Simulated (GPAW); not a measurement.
# O K edge of LiTiO2 (R3m): cell size and cost

How large a supercell does the O K edge of LiTiO2 (R3m) need, and what does it cost? The absorber has 3 Ti at 2.07 Å and 3 Li at 2.13 Å (octahedral, site symmetry 3m).

The runs were made apart and are set side by side; the one with the holes farthest apart serves as the reference. All curves get a further Gaussian of 1.5 eV full width, so that line shapes and meshes matter less.

## Step 1: Cost and result by level

| run | hole distance (Å) | k mesh | core time | raw zero (eV) | zero less the added terms (eV) | r.m.s. from the reference after the best shift (%) |
| --- | --- | --- | --- | --- | --- | --- |
| GPAW LDA, 16 atoms | 5.8 | 5×5×5 | 22 min | 535.0 | 526.2 | 2 |
| GPAW LDA, 28 atoms | 6.9 | 4×4×4 | 48 min | 535.1 | 526.2 | - |

Times are from shared hosts. The zero: total-energy differences, less 8.8 eV, the free-atom term for the hole's spin; LDA puts this hole about 4 eV below PBE, itself good to a few eV.

| E (eV) | GPAW LDA, 16 atoms | GPAW LDA, 28 atoms |
| --- | --- | --- |
| -2.0 | 0.00 | 0.00 |
| -0.5 | 0.28 | 0.31 |
| 1.0 | 1.02 | 1.04 |
| 2.5 | 1.40 | 1.38 |
| 4.0 | 1.04 | 1.04 |
| 5.5 | 1.15 | 1.16 |
| 7.0 | 1.10 | 1.08 |
| 8.5 | 1.37 | 1.38 |
| 10.0 | 1.68 | 1.66 |
| 11.5 | 1.81 | 1.79 |
| 13.0 | 1.01 | 1.04 |
| 14.5 | 0.35 | 0.37 |
| 16.0 | 0.26 | 0.25 |
| 17.5 | 0.42 | 0.41 |
| 19.0 | 0.44 | 0.45 |
| 20.5 | 0.46 | 0.45 |
| 22.0 | 0.53 | 0.54 |
| 23.5 | 0.58 | 0.59 |
| 25.0 | 0.60 | 0.61 |
| 26.5 | 0.71 | 0.68 |
| 28.0 | 1.05 | 0.99 |
| 29.5 | 1.50 | 1.48 |
| 31.0 | 1.66 | 1.71 |

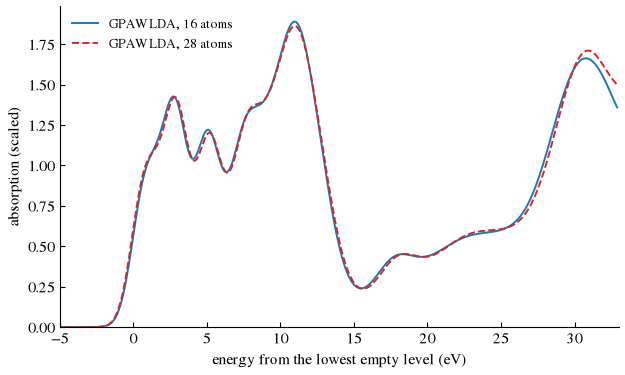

The spectra after the common broadening.

## Step 2: Reading

The smallest cell differs from the reference by 2 % r.m.s. after a shift of 0.0 eV at 0.46 of its cost, so it already gives the shape. Its highest intensity below 16 eV lies at 11.0 eV against 11.0 eV. Whether the reference itself is converged wasn't tested.

 Lifetime broadening is put in by hand, and intensities beyond about 20 eV depend on it. Meshes are coarse enough for small ripples in LiTiO2 (R3m) and LiTiO2 (R3m). An odd electron count makes a spin-paired run metallic (right for a metal, not for a magnetic or distorted insulator) in LiTiO2 (R3m) and LiTiO2 (R3m). No gap over 0.35 eV is found on the unit cell's mesh (right for a metal, a fault of the functional for a small-gap or correlated insulator) in LiTiO2 (R3m) and LiTiO2 (R3m). Some cells keep the holes under 6.5 Å apart, so shapes are probably not fully converged. LiTiO2 (R3m) and LiTiO2 (R3m) have several inequivalent sites of the absorber; only the listed one is shown, while a measurement adds them all. The structures are entries of the Materials Project (computed), used as given.

Wall times in the study that this comes from, which may hold more runs than are used here (GPAW, LDA, LiTiO2, cutoff 500 eV), on shared hosts:

| run | atoms | k-mesh | spectrum's k-mesh | empty bands | core hole | hardware | runs | wall time |
| --- | --- | --- | --- | --- | --- | --- | --- | --- |
| SCF | 4 | 10×10×10 | – | – | – | 4 MPI ranks of Arm Neoverse V2 | 1 | 65 s |
| SCF | 28 | 3×3×3 | – | – | – | 4 MPI ranks of Arm Neoverse V2 | 1 | 2 min |
| core-level spectrum | 28 | 3×3×3 | 4×4×4 | 198 | XCH | 4 MPI ranks of Arm Neoverse V2 | 1 | 12 min |
| SCF | 4 | 10×10×10 | – | – | – | 2 MPI ranks of Arm Neoverse V1 | 1 | 2.9 min |
| SCF | 16 | 4×4×4 | – | – | – | 2 MPI ranks of Arm Neoverse V1 | 4 | 1.8 to 3.5 min each |
| core-level spectrum | 16 | 4×4×4 | 5×5×5 | 115 | XCH | 2 MPI ranks of Arm Neoverse V1 | 1 | 11 min |

[Hosts, paths, dates, database ids (printed as entryN), source tags and the programs' standing remarks are cut or masked in the printed files.]
